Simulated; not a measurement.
## C2H8AlFO: single-point calculation

- system: C2H8AlFO
- method: RKS PBE0-D4/def2-TZVPP

The geometry is the reactant side of a reaction. The reaction was set up to form Al1–O6 and C2–H5 and to break Al1–C2 and H5–O6 (atoms counted from 1 in the order of the input); sticks are drawn by distance alone. The geometry comes from this level: PBE0-D4/def2-TZVP.

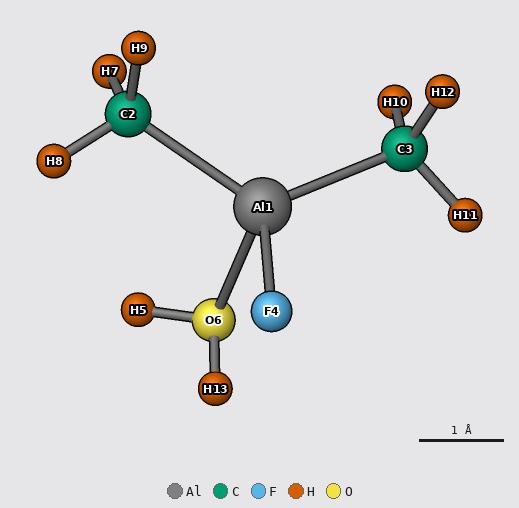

*The structure as given in the input (ball-and-stick view, seen at a tilt; atoms are numbered from 1 in the order of the input). Sticks mark near contacts.*

Bond lengths as drawn: Al–C 1.95 to 1.96 Å, Al–F 1.69 Å, Al–O 2.02 Å, C–H 1.09 to 1.10 Å and H–O 0.96 to 0.97 Å.

**Input**
```yaml
crystal:
  periodic: [false, false, false]
  atoms:
    - {symbol: Al, position_ang: [-0.324581, -0.320546, 0.117251]}
    - {symbol: C, position_ang: [1.496928, -0.624857, 0.777734]}
    - {symbol: C, position_ang: [-0.745620, -0.234627, -1.785835]}
    - {symbol: F, position_ang: [-1.569071, -0.879815, 1.116006]}
    - {symbol: H, position_ang: [0.062571, 1.903593, 1.338607]}
    - {symbol: O, position_ang: [-0.669291, 1.542821, 0.826352]}
    - {symbol: H, position_ang: [2.221928, 0.070600, 0.339224]}
    - {symbol: H, position_ang: [1.577944, -0.547249, 1.867291]}
    - {symbol: H, position_ang: [1.843794, -1.629525, 0.513646]}
    - {symbol: H, position_ang: [-0.053339, 0.417120, -2.328853]}
    - {symbol: H, position_ang: [-1.758688, 0.136699, -1.967561]}
    - {symbol: H, position_ang: [-0.680256, -1.222890, -2.253042]}
    - {symbol: H, position_ang: [-1.402319, 1.388677, 1.439082]}
basis:
  gaussian: {orbitals: def2-TZVPP}
hamiltonian: {xc: pbe0, dispersion: d4}
output: {orbitals: {seedname: orbitals}}
```

Run as:
```bash
dft run in.yaml --threads 8 --pin off --events-out ev --progress --plain --max-ram 19148MiB
```

**Output**
```
Functional definition: PBE0
  name "PBE0"
  cite "Adamo & Barone, J. Chem. Phys. 110, 6158 (1999) doi:10.1063/1.478522"
  cite "Perdew, Burke & Ernzerhof, Phys. Rev. Lett. 77, 3865 (1996) doi:10.1103/PhysRevLett.77.3865"
  parent pbe
  parameter a = 0.25
  parameter kappa = 0.804
  parameter beta = 0.06672455060314922
  exchange = (1 - a)*pbe_x(kappa = kappa, mu = beta*pi^2/3) + a*exact_x
  correlation = pbe_c(beta = beta)
1439 factors; their error is unknown
mean field evaluation 1: about -13546.6052 eV, gradient 8.8e1 eV
mean field evaluation 2: about -13539.7696 eV, gradient 1.0e2 eV
mean field evaluation 4: about -13561.4419 eV, gradient 4.6e0 eV
mean field evaluation 8: about -13561.4828 eV, gradient 6.8e-2 eV
mean field evaluation 16: about -13561.5003 eV, gradient 1.8e-5 eV
mean field -13561.50027032 eV, -498.3759426194 hartree, gradient 1.8e-5 eV, S^2 0.000000; 0 other end points of the search recorded, 0 dependent functions left out
reference -13561.50030601 eV, -498.3759439310 hartree; 25, 25 occupied and 253, 253 virtual orbitals, 1439 factors
Total energy: -13561.68310094 eV, -498.3826615206 hartree
```

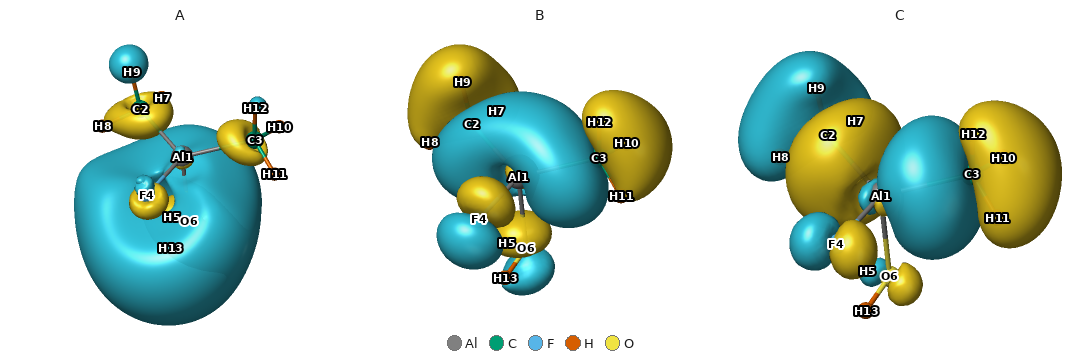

*Three frontier orbitals at ±0.06 Å⁻³ᐟ² (yellow and cyan are the two phases).*

B is the HOMO−1 (−8.71 eV). It lies mainly on C2 (25 %), Al1 (25 %) and C3 (25 %). C is the HOMO (−7.22 eV). It lies mainly on C3 (30 %), C2 (30 %) and Al1 (20 %). A is the LUMO (−0.31 eV). By Hirshfeld shares it lies mainly on H5 (35 %), H13 (20 %), O6 (20 %) and Al1 (15 %). The HOMO–LUMO gap is 6.91 eV between the orbital energies.

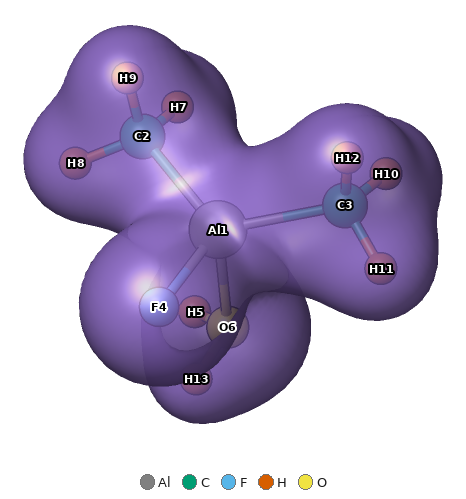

*Isosurface of the electron density at 0.1 e/Å³ (purple), seen at a tilt.*

At this value the surface is in one piece. On the grid the lowest density along these lines, outside the cores, is 0.7 e/Å³ (Al–F, 1.69 Å), 0.63 e/Å³ (C–Al, 1.95 Å), 0.32 e/Å³ (Al–O, 2.02 Å) and 2.5 e/Å³ (O–H, 0.96 Å).

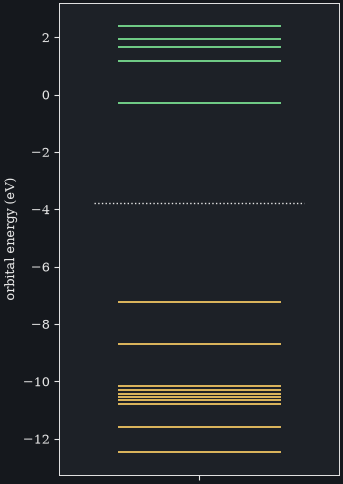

*Orbital energies near the frontier; the dotted line parts filled from empty levels, and levels within 0.02 eV of each other stand side by side.*

Highest filled −7.22 eV, lowest empty −0.31 eV, 6.91 eV apart.

**Results in brief**

- outcome: converged
- total energy: −13561.6831 eV
- mean-field energy: −13561.5003 eV
- dispersion energy: −0.1828 eV
- SCF solution under orbital rotations: stable
- HOMO: −7.22 eV
- LUMO: −0.31 eV
- hardware: 8 threads of Arm Neoverse V1, 23 GiB of memory available, shared host
- wall time: 2.1 s (CPU time 14 s)
- peak memory: 0.71 GiB
